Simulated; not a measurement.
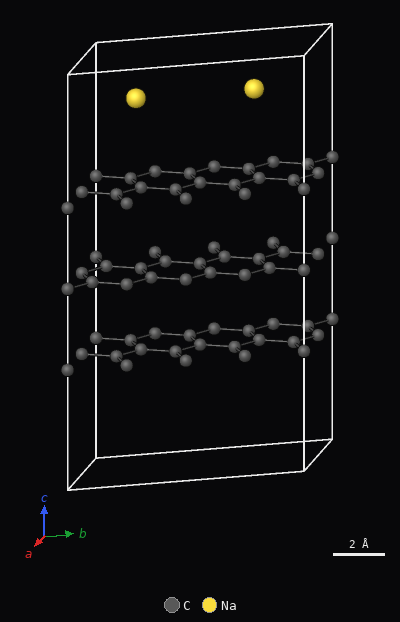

Fig. 1: The input geometry (ball-and-stick view of the 1 × 2 repeat of the cell, with the vacuum cut short, seen slightly off an axis). An atom can appear more than once, as a periodic image.

Single-point calculation, with input and output: NaC₂₄

- system: NaC₂₄ (slab, 25 atoms in the cell)
- method: DFT, PBE, dispersion d3bj, plane waves, PAW, no spin polarisation

The structure derives from an entry of the Crystallography Open Database.

The input:
```yaml
crystal:
  lattice:
    - [4.9299593411, 0.0, 0.0]
    - [-2.4649796706, 4.269470029, 0.0]
    - [0.0, 0.0, 25.7384336285]
  atoms:
    - { symbol: C, position: [0.0, 0.0, 0.330245436] }
    - { symbol: C, position: [0.0, 0.5, 0.330245436] }
    - { symbol: C, position: [0.5, 0.0, 0.330245436] }
    - { symbol: C, position: [0.5, 0.5, 0.330245436] }
    - { symbol: C, position: [0.1666666667, 0.3333333333, 0.3302454268] }
    - { symbol: C, position: [0.1666666667, 0.8333333333, 0.3302454268] }
    - { symbol: C, position: [0.6666666667, 0.3333333333, 0.3302454268] }
    - { symbol: C, position: [0.6666666667, 0.8333333333, 0.3302454268] }
    - { symbol: C, position: [0.0004648979, 0.0002360154, 0.4608451971] }
    - { symbol: C, position: [0.0004649227, 0.5002371007, 0.4608451968] }
    - { symbol: C, position: [0.5004647077, 0.0002364722, 0.4608398542] }
    - { symbol: C, position: [0.5004656636, 0.5002369379, 0.4608505719] }
    - { symbol: C, position: [0.333799196, 0.1669024089, 0.4608580377] }
    - { symbol: C, position: [0.3337992045, 0.6669050045, 0.4608580334] }
    - { symbol: C, position: [0.8337971116, 0.1669026648, 0.4608556839] }
    - { symbol: C, position: [0.8337987829, 0.6669034763, 0.4608574304] }
    - { symbol: C, position: [0.0006277579, 0.0002305369, 0.5912068945] }
    - { symbol: C, position: [0.0006278292, 0.5004103978, 0.5912068976] }
    - { symbol: C, position: [0.5007141831, 0.0003636539, 0.591244174] }
    - { symbol: C, position: [0.5008596642, 0.5004364002, 0.5910833008] }
    - { symbol: C, position: [0.1672160559, 0.3336146207, 0.5911270244] }
    - { symbol: C, position: [0.1673576687, 0.8336853908, 0.5912778104] }
    - { symbol: C, position: [0.6674459507, 0.3336387834, 0.5912359316] }
    - { symbol: C, position: [0.6674458527, 0.8338202588, 0.5912359345] }
    - { symbol: Na, position: [0.3393513874, 0.4196504807, 0.7275475951] }
basis:
  ecutwfc: 420
kpoints:
  mp_grid: { grid: [4, 4, 1] }
hamiltonian:
  xc: pbe
  dispersion: d3bj
scf:
  occupations: { method: fermi_dirac, width: 0.15 }
output:
  forces: true
  eigenvalues: true
efield:
  axis: 3
  dipole_correction: true
  ramp_width: 0.04
```

Run on 4 threads of Arm Neoverse V2, 24 GiB of memory available, shared host.

Command:
```bash
dft run input.yaml --threads 4 --pin off --max-ram 10240MiB --backend cpu --events-out ev --progress --plain --runs-dir out
```

What the program printed:
```
band count auto-derived: 80 (N_el = 105.0; filled up to band 53; 78 by the electrons, moments and atoms)
Engine: dft, aarch64-unknown-linux-gnu
Pseudopotentials: kind: paw
Pseudopotential: C, paw, valence charge 4, recommended cutoff 420 eV (normal), C.paw
Pseudopotential: Na, paw, valence charge 9, recommended cutoff 420 eV (normal), Na.paw
Functional definition: PBE
  parameter kappa = 0.804
  parameter beta = 0.06672455060314922
  exchange = pbe_x(kappa = kappa, mu = beta*pi^2/3)
  correlation = pbe_c(beta = beta)
Crystal: 25 atoms, lattice volume = 541.751 Å³
Basis set: ecut = 420 eV, 10581 PW (Γ), exchange–correlation on 72×72×360 points (8 copies of the dense FFT grid, shifted against one another)
Bands: 80, of which v1, the nominal top of the filled ones, is band 53 counted from 1 (52 counted from 0)
Symmetry: 1 space group operations
Space group: P1 (ITA 1), of the structure as read, at distance tolerance 8.2e-5 Å
k-points: 10 of 16 (time reversal used)
Non-local potential: C, projectors of the file, l = 0: 2, l = 1: 2, l = 2: 1
Non-local potential: Na, projectors of the file, l = 0: 3, l = 1: 2, l = 2: 1
PAW form: soft (Blöchl's): semilocal exchange-correlation on the pseudo side does not see the compensation charge
PAW one-centre angular grid: C, 110 points (default); XC on 64 Gauss nodes
PAW one-centre angular grid: Na, 110 points (default); XC on 64 Gauss nodes
Initial density: superposition of atomic densities (neutral atoms: chi_scale 0, normalization atom), corrected by the library's trained network
Initial wavefunctions: pseudopotential atomic-orbital guess
Functional: x = pbe(κ = 0.804, μ = 0.2195149727645171), c = pbe(β = 0.06672455060314922)
SCF iter   1: F=—  HF=-7512.008469 eV  |F-HF|=—  |Δ(HF+E_count)|=         —  Δρ=2.57e-3  dr2=2.07e-1  ethr=1.77e-3  p=0.154 e·Å  D=5.13e-2 V/Å  ΔV_dip=-1.32 eV  dr2_dipole=3.08e-3  V_vac-E_F(+/−)=2.74/4.06 eV  ⟨swp⟩=15.4  Hψ=5715  notcnv=0  defer=61
efield: sawtooth ramp at fractional position 0.0089 (placed from the atoms, in the widest stretch of the axis that holds none; the zero of the levels goes with the place), width 0.0400; the density the first Hamiltonian is built on has a dipole p = 0.154 e·Å; the dipole correction subtracts the counter field D = 5.13e-2 V/Å, which shifts the + side's vacuum level by -1.32 eV against the − side's; the planar-averaged density in the ramp window peaks in size at 5.8e-5 e/Å³
preconditioner: auto → LDOS  [insulator: Δε(μ)=0.914 eV  Ē_g=14.273 eV  σ=0.150 eV  W_gap=0.90  n_scr=82 (ndim 8)  ℏωp=15.7 eV  f_vac=0.492  D(μ)=1.07/eV (n_scr^D=4)  ε∞_Penn≈2.2  β→1.0]
SCF iter   2: F=—  HF=-7512.002608 eV  |F-HF|=—  |Δ(HF+E_count)|=   5.86e-3  Δρ=2.14e-3  dr2=1.02e-1  ethr=1.97e-4  p=0.082 e·Å  D=2.73e-2 V/Å  ΔV_dip=-0.70 eV  dr2_dipole=1.33e-4  V_vac-E_F(+/−)=3.15/3.85 eV  ⟨swp⟩=3.1  Hψ=1476  notcnv=0  defer=89
SCF iter   3: F=—  HF=-7511.976552 eV  |F-HF|=—  |Δ(HF+E_count)|=   2.61e-2  Δρ=5.39e-4  dr2=5.66e-3  ethr=9.68e-5  p=0.127 e·Å  D=4.23e-2 V/Å  ΔV_dip=-1.09 eV  dr2_dipole=1.66e-3  V_vac-E_F(+/−)=2.99/4.08 eV  ⟨swp⟩=2.1  Hψ=1203  notcnv=0  defer=89
SCF iter   4: F=—  HF=-7511.975322 eV  |F-HF|=—  |Δ(HF+E_count)|=   1.23e-3  Δρ=1.67e-4  dr2=5.19e-4  ethr=5.39e-6  p=0.111 e·Å  D=3.70e-2 V/Å  ΔV_dip=-0.95 eV  dr2_dipole=5.14e-6  V_vac-E_F(+/−)=3.00/3.95 eV  ⟨swp⟩=2.0  Hψ=1024  notcnv=0  defer=89
SCF iter   5: F=—  HF=-7511.975420 eV  |F-HF|=—  |Δ(HF+E_count)|=   9.75e-5  Δρ=5.85e-5  dr2=6.36e-5  ethr=4.95e-7  p=0.113 e·Å  D=3.77e-2 V/Å  ΔV_dip=-0.97 eV  dr2_dipole=2.25e-5  V_vac-E_F(+/−)=3.00/3.97 eV  ⟨swp⟩=2.0  Hψ=1089  notcnv=0  defer=89
SCF iter   6: F=—  HF=-7511.975257 eV  |F-HF|=—  |Δ(HF+E_count)|=   1.63e-4  Δρ=2.57e-5  dr2=1.38e-5  ethr=6.05e-8  p=0.111 e·Å  D=3.72e-2 V/Å  ΔV_dip=-0.96 eV  dr2_dipole=7.87e-9  V_vac-E_F(+/−)=3.00/3.96 eV  ⟨swp⟩=2.0  Hψ=1166  notcnv=0  defer=77
SCF iter   7: F=—  HF=-7511.975255 eV  |F-HF|=—  |Δ(HF+E_count)|=   1.29e-6  Δρ=9.11e-6  dr2=7.45e-7  ethr=1.31e-8  p=0.111 e·Å  D=3.72e-2 V/Å  ΔV_dip=-0.96 eV  dr2_dipole=2.66e-7  V_vac-E_F(+/−)=3.00/3.96 eV  ⟨swp⟩=2.0  Hψ=992  notcnv=0  defer=77
SCF iter   8: F=—  HF=-7511.975257 eV  |F-HF|=—  |Δ(HF+E_count)|=   1.21e-6  Δρ=3.43e-6  dr2=1.81e-7  ethr=9.52e-11  p=0.112 e·Å  D=3.73e-2 V/Å  ΔV_dip=-0.96 eV  dr2_dipole=2.78e-8  V_vac-E_F(+/−)=3.00/3.96 eV  ⟨swp⟩=37.7  Hψ=5822  notcnv=0
SCF iter   9: F=-7511.975257 eV  HF=-7511.975257 eV  |F-HF|=3.98e-8  |Δ(HF+E_count)|=   8.92e-8  Δρ=1.53e-6  dr2=3.33e-8  ethr=9.52e-11  p=0.112 e·Å  D=3.73e-2 V/Å  ΔV_dip=-0.96 eV  dr2_dipole=1.61e-8  V_vac-E_F(+/−)=3.00/3.96 eV  ⟨swp⟩=12.7  Hψ=3512  notcnv=0
SCF 1 converged in 9 iterations: F = -7511.975257 eV  dr2 = 3.33e-8
  greatest PAW one-centre occupation: 0.999 electrons in one spin orbital (limit 2), on the Na atom at site 24 (counted from 0), in its partial waves of l = 0
```

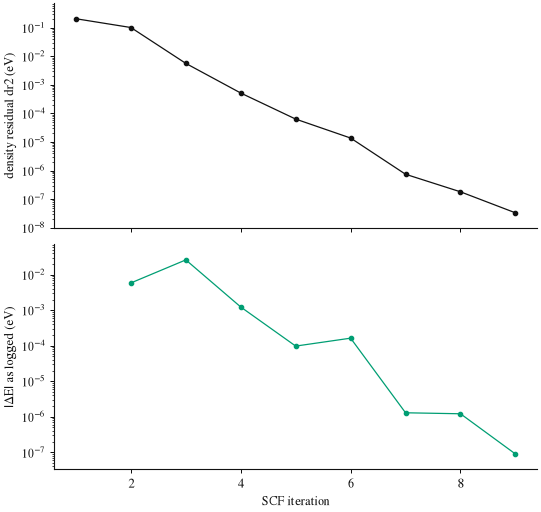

Fig. 2: Convergence of the self-consistent field: density residual dr2 and size of the energy change against the SCF iteration. The residual falls at every step.

```
SCF converged after 9 iterations
Free energy (F): -7511.975257 eV
Harris-Foulkes:  -7511.975257 eV  (|F-HF|=3.98e-8)
Internal energy: -7511.874318 eV  (E = F + TS)
E sigma→0 (E₀):  -7511.924787 eV
Entropy (-TS):   -0.100939 eV (-4.038 meV/atom)
Fermi energy:    1.267278 eV
Dipole field:    D = 0.037223 V/Å  (p = 0.111441 e·Å, saw-weighted, corrected)
Work function:   Φ+ = 3.0046 eV   Φ− = 3.9628 eV
Levels:          The Fermi level and band energies are counted from a zero that moves with the ramp; work functions are not
--- Per-component energies (eV) ---
  E_band       = -1053.556356
  E_kinetic    = 2302.582699
  E_local      = -70081.876536  (includes V_loc(G=0)·N_el)
  E_nonlocal   = 770.106687
  E_hartree    = 33814.866797
  E_xc         = -1190.041587
  E_vxc        = -1475.194407  (∫ρ·V_xc dr)
  E_paw        = -2647.549411  (= ΣΔE_a)
  E_vpaw       = -203.490067  (= ΣTr[D̂ρ^β])
  E_aug_tail   = 0.000181  (compensation charges beyond the density's cutoff)
  E_efield     = 0.002074  (sawtooth field / dipole correction)
  E_vefield    = 4.557425  (∫n·V_field dr)
  E_ewald      = 29523.645183
  E_disp       = -3.610405  (pairwise vdW)
  E_smearing   = -0.100939  (= −TS)
  E_closure    = 0.000000  (closes the sum)
  Σ components = -7511.975257   (vs F -7511.975257, Δ=0.00e0)
--- Forces (eV/Å), atoms counted from 1 ---
  atom   1  C      0.00010650     0.00003851     0.00364552
  atom   2  C      0.00008720     0.00007161     0.00364551
  atom   3  C      0.00009115     0.00005197     0.00363254
  atom   4  C      0.00011035     0.00006274     0.00365064
  atom   5  C     -0.00003331    -0.00001665    -0.00715753
  atom   6  C     -0.00003785    -0.00002081    -0.00721503
  atom   7  C     -0.00003439    -0.00001229    -0.00719216
  atom   8  C     -0.00003001    -0.00002140    -0.00719221
  atom   9  C     -0.00027062     0.00004245     0.00288301
  atom  10  C     -0.00010092    -0.00025640     0.00288268
  atom  11  C      0.00027812     0.00015877     0.00483889
  atom  12  C      0.00004902     0.00002898     0.00143845
  atom  13  C     -0.00023162    -0.00015602    -0.00220474
  atom  14  C     -0.00024820    -0.00012263    -0.00220349
  atom  15  C      0.00015172     0.00008488    -0.00241384
  atom  16  C      0.00021647     0.00012815    -0.00165386
  atom  17  C      0.00148848    -0.00254505     0.00325495
  atom  18  C     -0.00145793     0.00255909     0.00325571
  atom  19  C     -0.00253479    -0.00146750     0.00502969
  atom  20  C     -0.00020314    -0.00011271     0.00452140
  atom  21  C     -0.00096756    -0.00056030    -0.00489388
  atom  22  C      0.00174020     0.00100947    -0.00368922
  atom  23  C      0.00248534    -0.00208988    -0.00564782
  atom  24  C     -0.00055870     0.00320305    -0.00564725
  atom  25  Na    -0.00009597    -0.00005776     0.01457595
  max |Σ_I F_I| component: 1.44e-4 eV/Å
--- Band table (eV; the first three rows and the last of 10) ---
  k-point 0: bands = ["-52.7656", "-24.6856", "-24.6748", "-24.6745", "-18.9464", "-18.6866", "-18.5211", "-13.6818", "-13.6792", "-13.6768", "-13.4245", "-13.4243", "-13.4243", "-13.3114", "-13.3114", "-13.3113", "-12.6422", "-12.6409", "-12.6400", "-12.3828", "-12.3827", "-12.3827", "-12.2778", "-12.2778", "-12.2777", "-7.5191", "-6.8769", "-6.0863", "-5.8169", "-5.8152", "-5.8128", "-5.5614", "-5.5614", "-5.5614", "-5.4617", "-5.4617", "-5.4617", "-2.4220", "-2.4210", "-2.1690", "-2.1690", "-2.0726", "-2.0725", "-1.9373", "-1.9258", "-1.9163", "-1.5900", "-1.5868", "-1.5823", "-1.2891", "-1.2881", "-1.2872", "0.2759", "2.1743", "2.1758", "2.1811", "2.4859", "2.4880", "2.4893", "2.8390", "2.8394", "2.8412", "2.9731", "4.3750", "4.6320", "5.5104", "6.5645", "6.7719", "7.8072", "7.8199", "7.9445", "7.9494", "7.9562", "8.2172", "8.2174", "8.2189", "8.3095", "8.3196", "8.4162", "8.4165"]
  k-point 1: bands = ["-52.7656", "-24.6856", "-24.6752", "-24.6747", "-18.5766", "-18.3171", "-18.1540", "-15.6844", "-15.4272", "-15.2818", "-14.3207", "-14.3206", "-14.0643", "-14.0643", "-13.9283", "-13.9283", "-11.4183", "-11.4181", "-11.1626", "-11.1626", "-11.0413", "-11.0413", "-10.1089", "-9.8537", "-9.7351", "-7.0701", "-6.8288", "-6.8285", "-6.5744", "-6.5743", "-6.4707", "-6.4707", "-6.4360", "-5.6570", "-5.4512", "-5.1978", "-5.0983", "-3.8084", "-3.6926", "-3.5549", "-3.4559", "-3.1551", "-3.1271", "-2.8745", "-2.7769", "-2.5217", "-2.2486", "-2.2473", "-1.7985", "-1.7979", "-1.3081", "-1.3076", "0.7935", "2.6845", "2.6861", "3.0203", "3.0216", "3.3947", "3.3957", "3.4688", "4.1673", "4.5549", "4.8754", "4.8890", "5.0101", "5.1307", "6.0054", "6.6076", "7.0058", "7.0742", "7.3202", "7.4822", "8.1438", "8.3991", "8.5614", "8.9086", "8.9807", "9.0803", "9.1335", "9.2762"]
  k-point 2: bands = ["-52.7656", "-24.6855", "-24.6756", "-24.6748", "-17.4823", "-17.4711", "-17.2185", "-17.2178", "-17.0619", "-17.0618", "-14.6496", "-14.6495", "-14.3930", "-14.3929", "-14.2539", "-14.2539", "-9.9286", "-9.9283", "-9.6732", "-9.6732", "-9.5687", "-9.5687", "-8.3555", "-8.3554", "-8.0990", "-8.0990", "-7.9980", "-7.9980", "-6.8269", "-6.8181", "-6.5682", "-6.5681", "-6.4611", "-6.4611", "-5.7600", "-5.7396", "-5.1516", "-5.1342", "-4.4417", "-4.4389", "-4.4074", "-4.4014", "-4.1872", "-4.1872", "-4.0884", "-4.0884", "-2.4809", "-2.4799", "-1.9763", "-1.9758", "-1.3892", "-1.3890", "2.2052", "2.4715", "3.3066", "3.3073", "3.6131", "3.6135", "3.8881", "3.8884", "4.7829", "5.1441", "6.1252", "6.3532", "6.4140", "6.5785", "6.6014", "6.6579", "7.4679", "7.4869", "7.7231", "7.7459", "7.9891", "7.9955", "8.2837", "8.2947", "8.4232", "8.4794", "8.6132", "8.6140"]
  k-point 9: bands = ["-52.7656", "-24.6855", "-24.6756", "-24.6748", "-17.4823", "-17.4711", "-17.2185", "-17.2178", "-17.0619", "-17.0618", "-14.6496", "-14.6495", "-14.3930", "-14.3929", "-14.2539", "-14.2539", "-9.9286", "-9.9283", "-9.6732", "-9.6732", "-9.5687", "-9.5687", "-8.3555", "-8.3554", "-8.0990", "-8.0990", "-7.9980", "-7.9980", "-6.8269", "-6.8181", "-6.5682", "-6.5681", "-6.4611", "-6.4611", "-5.7600", "-5.7396", "-5.1516", "-5.1342", "-4.4417", "-4.4389", "-4.4074", "-4.4014", "-4.1872", "-4.1872", "-4.0884", "-4.0884", "-2.4809", "-2.4799", "-1.9763", "-1.9758", "-1.3892", "-1.3890", "2.2052", "2.4715", "3.3066", "3.3073", "3.6131", "3.6135", "3.8881", "3.8884", "4.7829", "5.1441", "6.1252", "6.3532", "6.4141", "6.5785", "6.6014", "6.6579", "7.4679", "7.4869", "7.7231", "7.7459", "7.9891", "7.9955", "8.2837", "8.2947", "8.4232", "8.4794", "8.6132", "8.6140"]
```

Summary:

| quantity | value |
| --- | --- |
| outcome | converged |
| electrons treated | 105 |
| free energy | −7511.9753 eV |
| Fermi energy | 1.267 eV |
| gap on the k-point mesh | none (metallic) |
| largest force (length of the vector) | 0.015 eV/Å |
| wall time | 13 s (CPU time 52 s) |
| peak memory | 1.2 GiB |

Notes:

Settings chosen away from the usual ones: kpoints.mp_grid.grid set to [4, 4, 1] (from [6, 6, 1]); scf.occupations.method set to fermi_dirac (from gaussian); scf.occupations.width set to 0.15 (from 0.1). These settings are looser than, or depart from, a standard set-up, so the numbers are not reference values for this system.
